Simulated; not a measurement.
**interstitial F in SrAl4: molecular dynamics**

Purpose: to see whether the interstitial stays in its void or moves on. The start is relaxed first. Runs: 100 steps of 3 fs under a Nosé-Hoover thermostat at 600 K; 150 steps of 2 fs under a Langevin thermostat at 840 K. The host cell (I4/mmm) has 20 atoms; the extra atom is the last.

The COD cell was measured well above room temperature, so it is larger than a cold one.

Method: DFT LDA, plane waves, PAW, scalar-relativistic, no spin polarisation.

### Step 1. The structure to begin with

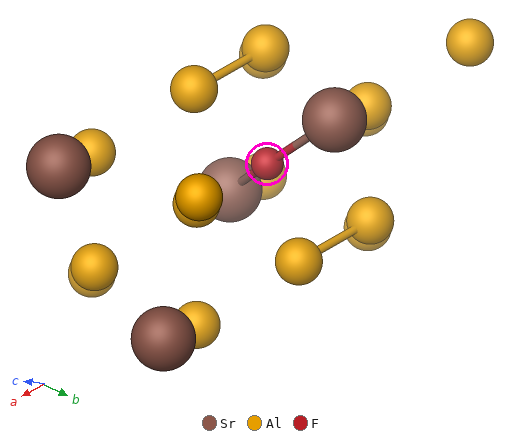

The starting structure, seen from a free direction (strontium brown, aluminium amber, fluorine red). Each atom of the cell is drawn once, at one copy chosen for all pictures, so bonds across the cell's faces may be missing. Ringed: F21.

As a file:

```xyz
21
Lattice="0.0000 0.0000 -11.2064 -4.4891 4.4891 0.0000 4.4891 4.4891 -11.2064" Properties=species:S:1:pos:R:3 pbc="T T T"
Sr   -2.2445    2.2445   -5.6032
Al   -2.2445    4.4891   -2.8016
Al    0.0000    2.2445   -2.8016
Al   -2.2445    2.2445   -1.1686
Al   -2.2445    2.2445  -10.0378
Sr    0.0000    4.4891  -11.2064
Al    0.0000    6.7336   -8.4048
Al    2.2445    4.4891   -8.4048
Al    0.0000    4.4891   -6.7718
Al    0.0000    4.4891  -15.6410
Sr    0.0000    0.0000    0.0000
Al    0.0000    2.2445   -8.4048
Al   -2.2445    4.4891   -8.4048
Al    0.0000    0.0000   -6.7718
Al    0.0000    0.0000   -4.4346
Sr    2.2445    2.2445   -5.6032
Al    2.2445    4.4891  -14.0080
Al    0.0000    6.7336  -14.0080
Al    2.2445    2.2445  -12.3750
Al    2.2445    2.2445  -10.0378
F    -2.2490    4.4533   -6.0657
```

### Step 2. Relaxing the start

Contents of input.yaml:

```yaml
accuracy: low
crystal:
  lattice:
    - [0.0, 0.0, -11.2064]
    - [-4.48908, 4.48908, 0.0]
    - [4.48908, 4.48908, -11.2064]
  atoms:
    - { symbol: Sr, position: [0.5, 0.5, 0.0] }
    - { symbol: Al, position: [0.0, 0.75, 0.25] }
    - { symbol: Al, position: [0.0, 0.25, 0.25] }
    - { symbol: Al, position: [0.104282, 0.5, 0.0] }
    - { symbol: Al, position: [0.895718, 0.5, 0.0] }
    - { symbol: Sr, position: [0.5, 0.5, 0.5] }
    - { symbol: Al, position: [0.0, 0.75, 0.75] }
    - { symbol: Al, position: [0.0, 0.25, 0.75] }
    - { symbol: Al, position: [0.104282, 0.5, 0.5] }
    - { symbol: Al, position: [0.895718, 0.5, 0.5] }
    - { symbol: Sr, position: [0.0, 0.0, 0.0] }
    - { symbol: Al, position: [0.5, 0.25, 0.25] }
    - { symbol: Al, position: [0.5, 0.75, 0.25] }
    - { symbol: Al, position: [0.604282, 0.0, 0.0] }
    - { symbol: Al, position: [0.395718, 0.0, 0.0] }
    - { symbol: Sr, position: [0.0, 0.0, 0.5] }
    - { symbol: Al, position: [0.5, 0.25, 0.75] }
    - { symbol: Al, position: [0.5, 0.75, 0.75] }
    - { symbol: Al, position: [0.604282, 0.0, 0.5] }
    - { symbol: Al, position: [0.395718, 0.0, 0.5] }
    - { symbol: F, position: [0.2957582, 0.7465202, 0.245517] }
basis:
  ecutwfc: 420.0
kpoints:
  mp_grid: { grid: [2, 2, 2] }
hamiltonian:
  xc: lda
scf:
  occupations: { method: fermi_dirac, width: 0.05 }
  lower_state_search: "off"
relax:
  f_tol: 0.08
  max_steps: 25
  adjacent_minimum: "off"
output:
  write_density: true
  write_potential: true
  elf: true
  volumetric_format: npy
```

On the command line:

```
> dft run input.yaml --threads 1 --pin off --max-ram 3072MiB --backend cpu --events-out ev --progress --plain --runs-dir out
```

The log of the run, shortened:

```text
Warning: RAYON_NUM_THREADS=1 ignored (pool sized by the plan → 1); use --threads N
[...]
Pseudopotentials: kind: paw
Pseudopotential: Sr, paw, valence charge 10, recommended cutoff 420 eV (normal), Sr.paw
Pseudopotential: Al, paw, valence charge 3, recommended cutoff 420 eV (normal), Al.paw
Pseudopotential: F, paw, valence charge 7, recommended cutoff 420 eV (normal), F.paw
Functional definition: SPW92
[...]
Crystal: 21 atoms, lattice volume = 451.659 Å³
Basis set: ecut = 420 eV, 8833 PW (Γ), FFT grids on a1, a2, −a1+a3
Bands: 69, of which v1, the nominal top of the filled ones, is band 48 counted from 1 (47 counted from 0)
Symmetry: 1 space group operations
Space group: P1 (ITA 1), of the structure as read, at distance tolerance 7.7e-5 Å
k-points: 8
[...]
SCF iter   1: F=—  HF=-22780.077793 eV  |F-HF|=—  |Δ(HF+E_count)|=         —  Δρ=4.58e-3  dr2=1.49e-1  ethr=1.77e-3  ⟨swp⟩=11.1  Hψ=3428  notcnv=0  defer=8
[...]
relax step   1: F+E_penalty+E_count = -22780.04924648 eV  Δ(F+E_penalty+E_count) = +0.000e0 eV  max|allowed force component| = 2.681e0 eV/Å  Δτ_max = 0.0000 Å  (6 SCF iters, dr2 threshold 1.00e-4 eV, accepted)
[...]
relax step   5: F+E_penalty+E_count = -22781.79442507 eV  Δ(F+E_penalty+E_count) = -2.013e-2 eV  max|allowed force component| = 1.176e0 eV/Å  Δτ_max = 0.1966 Å  (7 SCF iters, dr2 threshold 1.00e-4 eV, accepted)
[...]
relax step   6: F+E_penalty+E_count = -22781.92060409 eV  Δ(F+E_penalty+E_count) = -1.262e-1 eV  max|allowed force component| = 3.865e-1 eV/Å  Δτ_max = 0.2000 Å  (6 SCF iters, dr2 threshold 1.00e-4 eV, accepted)
[...]
```

### Step 3. The log goes on: start relaxed

The log, continued:

```text
relax step   7: F+E_penalty+E_count = -22782.03475491 eV  Δ(F+E_penalty+E_count) = -1.142e-1 eV  max|allowed force component| = 2.816e-1 eV/Å  Δτ_max = 0.2000 Å  (7 SCF iters, dr2 threshold 1.61e-5 eV, accepted)
preconditioner: auto → Resta (q_TF=auto, 2.104 Å⁻¹)  ε∞=5.8  [insulator: Δε(μ)=0.116 eV  Ē_g=6.217 eV  σ=0.050 eV  W_gap=0.51  n_scr=66 (ndim 8)  ℏωp=13.6 eV  f_vac=0.000  D(μ)=5.79/eV (n_scr^D=36)  ε∞_Penn≈5.8]
relax step   8: F+E_penalty+E_count = -22782.03815633 eV  Δ(F+E_penalty+E_count) = -3.401e-3 eV  max|allowed force component| = 4.743e-1 eV/Å  Δτ_max = 0.1760 Å  (7 SCF iters, dr2 threshold 8.57e-6 eV, accepted)
preconditioner: auto → Kerker (q_TF=auto, 2.104 Å⁻¹)  [metal: Δε(μ)=0.060 eV  Ē_g=6.206 eV  σ=0.050 eV  W_gap=0.29  n_scr=66 (ndim 8)  ℏωp=13.6 eV  f_vac=0.000  D(μ)=4.73/eV (n_scr^D=16)]
relax step   9: F+E_penalty+E_count = -22782.09427751 eV  Δ(F+E_penalty+E_count) = -5.612e-2 eV  max|allowed force component| = 8.940e-2 eV/Å  Δτ_max = 0.1969 Å  (6 SCF iters, dr2 threshold 1.00e-4 eV, accepted)
preconditioner: auto → Kerker (q_TF=auto, 2.104 Å⁻¹)  [metal: Δε(μ)=0.058 eV  Ē_g=6.233 eV  σ=0.050 eV  W_gap=0.28  n_scr=66 (ndim 8)  ℏωp=13.6 eV  f_vac=0.000  D(μ)=5.51/eV (n_scr^D=20)]
relax step  10: F+E_penalty+E_count = -22782.10387454 eV  Δ(F+E_penalty+E_count) = -9.597e-3 eV  max|allowed force component| = 1.134e-1 eV/Å  Δτ_max = 0.0594 Å  (8 SCF iters, accepted)
preconditioner: auto → Kerker (q_TF=auto, 2.104 Å⁻¹)  [metal: Δε(μ)=0.073 eV  Ē_g=6.236 eV  σ=0.050 eV  W_gap=0.35  n_scr=66 (ndim 8)  ℏωp=13.6 eV  f_vac=0.000  D(μ)=4.87/eV (n_scr^D=16)]
relax step  11: F+E_penalty+E_count = -22782.10832226 eV  Δ(F+E_penalty+E_count) = -4.448e-3 eV  max|allowed force component| = 2.237e-2 eV/Å  Δτ_max = 0.0454 Å  (7 SCF iters, accepted)
NSCF: frozen V_eff on 8 k-points
the band table was solved once a step of the walk had ended and its energy, with any forces and stress, was formed, with the checks that follow a solve (3254 applications of the Hamiltonian). They found nothing against the state; the energy, forces and stress were not computed again (output.eigenvalues in the input reference)
Free energy (F): -22782.108322 eV
Harris-Foulkes:  -22782.108322 eV  (|F-HF|=2.60e-8)
Internal energy: -22782.064652 eV  (E = F + TS)
E sigma→0 (E₀):  -22782.086487 eV
Entropy (-TS):   -0.043670 eV (-2.080 meV/atom)
Fermi energy:    6.944138 eV
--- Per-component energies (eV) ---
  E_band       = -360.175485
  E_kinetic    = 1540.844643
  E_local      = -3792.259898  (includes V_loc(G=0)·N_el)
  E_nonlocal   = 1076.897467
  E_hartree    = 1162.416662
  E_xc         = -1384.390677
  E_vxc        = -1204.927287  (∫ρ·V_xc dr)
  E_paw        = -17669.713528  (= ΣΔE_a)
[...]
  E_vpaw       = -305.570854  (= ΣTr[D̂ρ^β])
  E_aug_tail   = 0.001958  (compensation charges beyond the density's cutoff)
  E_ewald      = -3718.042538
  E_core_change = 2.181258  (= ΣΔE_core)
  E_smearing   = -0.043670  (= −TS)
  E_closure    = -0.000000  (closes the sum)
  Σ components = -22782.108322   (vs F -22782.108322, Δ=0.00e0)
--- Forces (eV/Å), atoms counted from 1 ---
  atom   1  Sr     0.00438368     0.00259240    -0.00585714
  atom   2  Al     0.00231297    -0.00082803    -0.00006187
  atom   3  Al    -0.00071477    -0.00641953     0.00426921
  atom   4  Al    -0.00152886     0.00013875     0.00423667
  atom   5  Al     0.00251986     0.00721334    -0.00128602
  atom   6  Sr    -0.00062111     0.00177353     0.00407924
  atom   7  Al    -0.00814663    -0.01290758     0.00058434
  atom   8  Al     0.00484286    -0.00011981    -0.00174232
  atom   9  Al    -0.00668884     0.00503239    -0.01146539
  atom  10  Al    -0.00331454     0.00121966    -0.00818769
  atom  11  Sr    -0.01549610     0.00670058     0.00077665
  atom  12  Al    -0.00503716     0.01313354    -0.00315148
  atom  13  Al     0.02237921    -0.00178932    -0.00296400
  atom  14  Al    -0.00093662     0.00754472     0.00751381
  atom  15  Al    -0.00884418     0.00030609     0.00078622
  atom  16  Sr    -0.00348054    -0.00319128    -0.00589317
  atom  17  Al     0.00883209     0.00094194     0.00734857
  atom  18  Al     0.00008933    -0.00139247    -0.00107236
  atom  19  Al    -0.00212391    -0.00581830     0.00763581
  atom  20  Al     0.00914421    -0.01105427     0.00076499
  atom  21  F      0.00257673    -0.00305959     0.00373538
  max |Σ_I F_I| component: 1.48e-4 eV/Å
--- Band table (eV; the first three rows and the last of 8) ---
  k-point 0: bands = ["-28.7057", "-28.6987", "-28.5146", "-28.4970", "-19.8395", "-10.8368", "-10.8270", "-10.8002", "-10.7978", "-10.7613", "-10.7401", "-10.6568", "-10.6345", "-10.6318", "-10.6022", "-10.5594", "-10.5550", "-3.1589", "-2.2829", "-2.0522", "-1.5301", "-1.3445", "0.1528", "0.6080", "0.9025", "1.4080", "1.4715", "1.4904", "1.5676", "1.9195", "2.1990", "2.7442", "2.8658", "3.9359", "4.0572", "4.6028", "4.6817", "4.6865", "4.7131", "4.8542", "4.8948", "5.1013", "5.1872", "5.2192", "6.1835", "6.3434", "6.5985", "7.1391", "7.3020", "7.4195", "7.5026", "7.6705", "7.7703", "8.0502", "8.1852", "8.2309", "8.4929", "8.6090", "8.8302", "8.8468", "9.7101", "9.7918", "9.8828", "10.1707", "10.2722", "10.3885", "10.4990", "10.5405", "10.8186"]
  k-point 1: bands = ["-28.7032", "-28.7012", "-28.5142", "-28.4974", "-19.8396", "-10.8476", "-10.7953", "-10.7906", "-10.7864", "-10.7762", "-10.7747", "-10.6496", "-10.6120", "-10.6101", "-10.6035", "-10.5888", "-10.5851", "-3.1753", "-2.1190", "-1.6463", "-1.2120", "-1.1422", "-0.7781", "-0.4730", "0.6790", "0.8070", "2.0569", "2.1661", "2.3058", "2.3302", "2.3752", "2.8414", "2.9476", "3.1866", "3.4512", "3.6396", "4.5626", "4.7020", "5.0881", "5.1660", "5.1772", "5.4871", "5.6248", "5.7316", "5.9485", "5.9647", "6.1039", "7.1606", "7.5397", "7.6302", "7.7586", "7.9846", "8.0848", "8.3115", "8.3937", "8.5863", "9.0984", "9.1827", "9.3503", "9.4402", "9.4650", "9.6591", "9.8627", "9.8796", "10.0129", "10.0450", "10.2075", "10.2313", "10.4241"]
  k-point 2: bands = ["-28.7032", "-28.7012", "-28.5142", "-28.4974", "-19.8396", "-10.8478", "-10.7952", "-10.7906", "-10.7862", "-10.7758", "-10.7754", "-10.6496", "-10.6122", "-10.6101", "-10.6033", "-10.5891", "-10.5847", "-3.1750", "-2.1167", "-1.6525", "-1.2122", "-1.1410", "-0.7814", "-0.4635", "0.6748", "0.8097", "2.0518", "2.1670", "2.3097", "2.3280", "2.3736", "2.8510", "2.9455", "3.1734", "3.4593", "3.6412", "4.5583", "4.7020", "5.0847", "5.1695", "5.1757", "5.4882", "5.6243", "5.7324", "5.9514", "5.9664", "6.1050", "7.1589", "7.5331", "7.6264", "7.7584", "7.9800", "8.0863", "8.3217", "8.4036", "8.5855", "9.1029", "9.1840", "9.3435", "9.4358", "9.4632", "9.6659", "9.8542", "9.8732", "10.0193", "10.0479", "10.1996", "10.2311", "10.4206"]
  k-point 7: bands = ["-28.7032", "-28.7012", "-28.5142", "-28.4974", "-19.8396", "-10.8477", "-10.7951", "-10.7906", "-10.7862", "-10.7758", "-10.7754", "-10.6497", "-10.6122", "-10.6101", "-10.6033", "-10.5890", "-10.5847", "-3.1748", "-2.1185", "-1.6293", "-1.1429", "-1.0939", "-0.9020", "-0.6537", "1.1944", "1.2585", "1.3157", "1.5259", "2.3239", "2.3300", "2.3567", "2.9252", "3.4922", "3.5678", "3.6686", "3.7729", "4.3674", "4.4225", "4.6223", "4.9177", "5.4823", "5.5280", "5.5589", "5.6499", "5.7817", "5.8608", "5.9878", "7.1790", "7.8527", "7.9728", "8.0076", "8.1328", "8.3538", "8.4900", "8.5827", "8.7900", "8.8173", "8.9083", "9.1396", "9.3062", "9.4966", "9.6614", "9.7070", "9.9025", "9.9275", "9.9801", "10.0821", "10.2742", "10.3407"]
--- Relaxed structure (11 steps of the walk, 11 accepted, 0 SCFs on fresh bases) ---
  F+E_penalty+E_count = -22782.10832226 eV   max|allowed force component| = 2.237e-2 eV/Å
  atoms:
    - { symbol: Sr, position: [0.47517583511493344, 0.494330734647097, 0.010990030722300453] }
    - { symbol: Al, position: [-0.007215451004373735, 0.7452802539972088, 0.2551637114832839] }
    - { symbol: Al, position: [-0.002079320415848601, 0.25321224776100365, 0.24697856716618496] }
    - { symbol: Al, position: [0.11463265113142947, 0.5069429463459607, -0.0005447740440571169] }
    - { symbol: Al, position: [0.895305281723938, 0.5195641525027097, -0.01646842057661846] }
    - { symbol: Sr, position: [0.5057482898830138, 0.4982848102150877, 0.5017659083492482] }
    - { symbol: Al, position: [0.016154892783104557, 0.7667962337709766, 0.7314949797559511] }
    - { symbol: Al, position: [-0.011053816444310915, 0.23185274436010372, 0.7705849088003347] }
    - { symbol: Al, position: [0.07540825091696401, 0.45761839082662104, 0.5397681788195581] }
    - { symbol: Al, position: [0.8688022143547786, 0.4898606971513751, 0.5092432053878103] }
    - { symbol: Sr, position: [-0.002263081118614743, 0.006841567102047743, -0.0070553955520875344] }
    - { symbol: Al, position: [0.5174591874614142, 0.2678898335137063, 0.23016483079318809] }
    - { symbol: Al, position: [0.46066975984742364, 0.6985291138861239, 0.30191087639600134] }
    - { symbol: Al, position: [0.620179381522288, 0.008290063064509738, -0.011283525098492148] }
    - { symbol: Al, position: [0.3748505690685939, 0.0004016889875820427, -0.0012196768773642878] }
    - { symbol: Sr, position: [-0.018870555382695553, -0.0126946145709593, 0.5048555441914416] }
    - { symbol: Al, position: [0.48785361798920623, 0.2461656484946585, 0.7537050855173716] }
    - { symbol: Al, position: [0.49881608823286927, 0.7526781005395816, 0.7459374583919457] }
    - { symbol: Al, position: [0.6204060217524809, 0.0009243632181604455, 0.4932554727883427] }
    - { symbol: Al, position: [0.39657962274154657, 0.018194336440904207, 0.4814976558470493] }
    - { symbol: F, position: [0.40919875984185844, 0.7955568877455408, 0.20477237773860762] }
```

Wall time 2.9 min (1 thread of Arm Neoverse V1, shared host); peak memory 0.62 GiB.

The steps of the relaxation:

```
step  energy from step 1 (eV/cell)  largest force component (eV/Å)
   1                        0.0000                          2.6812
   2                       -1.3240                          0.8024
   3                       -1.6042                          0.5096
   4                       -1.7250                          0.5207
   5                       -1.7452                          1.1758
   6                       -1.8714                          0.3865
   7                       -1.9855                          0.2816
   8                       -1.9889                          0.4743
   9                       -2.0450                          0.0894
  10                       -2.0546                          0.1134
  11                       -2.0591                          0.0224
```

Step 1 is the start.

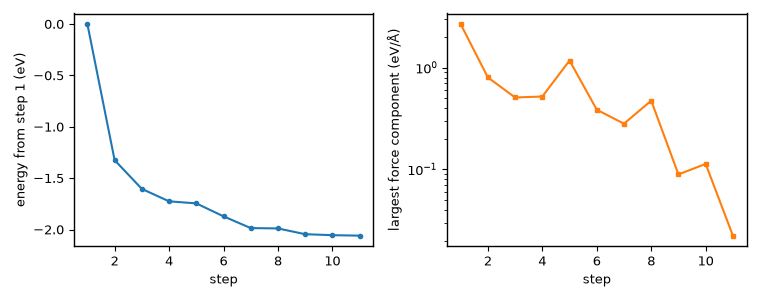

Energy and largest force along the relaxation.

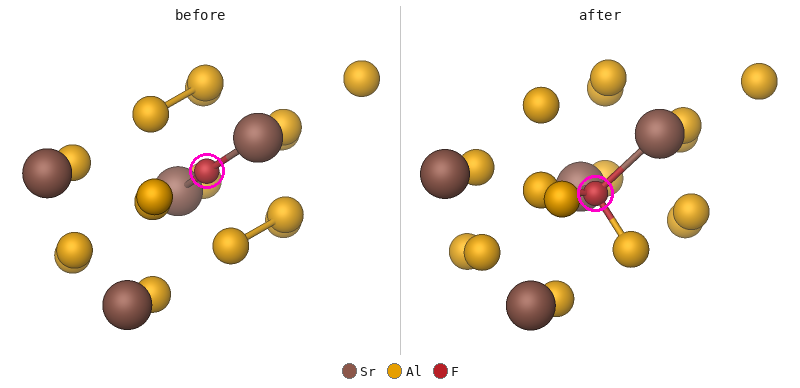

Before and after, at one scale. Each atom of the cell is drawn once, at one copy chosen for all pictures, so bonds across the cell's faces may be missing.

Largest move: F21, 0.91 Å.

### Step 4. Run 1

100 steps of 3 fs under a Nosé-Hoover thermostat at 600 K, from the relaxed start.

Contents of input.yaml:

```yaml
accuracy: low
crystal:
  lattice:
    - [0.0, 0.0, -11.2064]
    - [-4.48908, 4.48908, 0.0]
    - [4.48908, 4.48908, -11.2064]
  atoms:
    - { symbol: Sr, position: [0.47517584, 0.49433073, 0.01099003] }
    - { symbol: Al, position: [-0.00721545, 0.74528025, 0.25516371] }
    - { symbol: Al, position: [-0.00207932, 0.25321225, 0.24697857] }
    - { symbol: Al, position: [0.11463265, 0.50694295, -0.00054477] }
    - { symbol: Al, position: [0.89530528, 0.51956415, -0.01646842] }
    - { symbol: Sr, position: [0.50574829, 0.49828481, 0.50176591] }
    - { symbol: Al, position: [0.01615489, 0.76679623, 0.73149498] }
    - { symbol: Al, position: [-0.01105382, 0.23185274, 0.77058491] }
    - { symbol: Al, position: [0.07540825, 0.45761839, 0.53976818] }
    - { symbol: Al, position: [0.86880221, 0.4898607, 0.50924321] }
    - { symbol: Sr, position: [-0.00226308, 0.00684157, -0.0070554] }
    - { symbol: Al, position: [0.51745919, 0.26788983, 0.23016483] }
    - { symbol: Al, position: [0.46066976, 0.69852911, 0.30191088] }
    - { symbol: Al, position: [0.62017938, 0.00829006, -0.01128353] }
    - { symbol: Al, position: [0.37485057, 0.00040169, -0.00121968] }
    - { symbol: Sr, position: [-0.01887056, -0.01269461, 0.50485554] }
    - { symbol: Al, position: [0.48785362, 0.24616565, 0.75370509] }
    - { symbol: Al, position: [0.49881609, 0.7526781, 0.74593746] }
    - { symbol: Al, position: [0.62040602, 0.00092436, 0.49325547] }
    - { symbol: Al, position: [0.39657962, 0.01819434, 0.48149766] }
    - { symbol: F, position: [0.40919876, 0.79555689, 0.20477238] }
basis:
  ecutwfc: 420.0
kpoints:
  mp_grid: { grid: [2, 2, 2] }
hamiltonian:
  xc: lda
scf:
  occupations: { method: fermi_dirac, width: 0.05 }
  lower_state_search: "off"
md:
  timestep: 3.0
  n_steps: 100
  ensemble: nvt_nose_hoover
  temperature: 600.0
  initial_velocities: maxwell_boltzmann
  seed: 690363
  nose_hoover: { tau: 200.0, chain_length: 5 }
```

On the command line:

```
> dft run input.yaml --threads 1 --pin off --max-ram 3072MiB --backend cpu --events-out ev --progress --plain --runs-dir out
```

The log of the run, shortened:

```text
Warning: md: disabling space-group detection — thermal motion breaks the input geometry's symmetry, so no spatial operation reduces the k-mesh or symmetrises the density; time reversal is kept, so that k and −k are solved as one point where they differ and the mesh holds both, and exact [...]
Warning: RAYON_NUM_THREADS=1 ignored (pool sized by the plan → 1); use --threads N
[...]
[... 3 set-up lines as earlier in the session ...]
[...]
md step    14: t =    42.00 fs  T =   205.1 K  F+E_penalty+E_count = -22781.07725398 eV  E_kin = 0.530200 eV  conserved = -22780.55401856 eV  (3 SCF iters)
[...]
md step    21: t =    63.00 fs  T =   265.2 K  F+E_penalty+E_count = -22781.21706683 eV  E_kin = 0.685494 eV  conserved = -22780.55461937 eV  (3 SCF iters)
[...]
md step    28: t =    84.00 fs  T =   280.0 K  F+E_penalty+E_count = -22781.22887492 eV  E_kin = 0.723868 eV  conserved = -22780.55477760 eV  (3 SCF iters)
md step    29: t =    87.00 fs  T =   281.4 K  F+E_penalty+E_count = -22781.22791186 eV  E_kin = 0.727579 eV  conserved = -22780.55481744 eV  (4 SCF iters)
```

### Step 5. More of the same log: dynamics from the start

The log, continued, shortened:

```text
md step    30: t =    90.00 fs  T =   281.1 K  F+E_penalty+E_count = -22781.22194616 eV  E_kin = 0.726590 eV  conserved = -22780.55474276 eV  (7 SCF iters)
[...]
md step    47: t =   141.00 fs  T =   299.7 K  F+E_penalty+E_count = -22781.15596016 eV  E_kin = 0.774904 eV  conserved = -22780.55380159 eV  (4 SCF iters)
[...]
  atom   4  Al    -0.70632081     0.53420525     0.39439161
  atom   5  Al    -0.19169208     0.73986456    -0.34837022
  atom   6  Sr     0.04043421     0.32334603     0.09103358
  atom   7  Al    -0.23285464     0.23148871    -0.59237779
  atom   8  Al    -0.11669250    -0.56959227     0.13385058
[...]
--- MD trajectory: 100 steps, t = 0.0 → 300.0 fs ---
  final state: T = 416.9 K   F+E_penalty+E_count = -22781.07017357 eV   E_kin = 1.077717 eV
  conserved energy: peak-to-peak 4.668e-3 eV (2.223e-4 eV/atom) over 300.0 fs
```

It took 14 min on 1 thread of Arm Neoverse V1, shared host; peak memory 0.82 GiB.

(Part 1 of 3 ends here.)
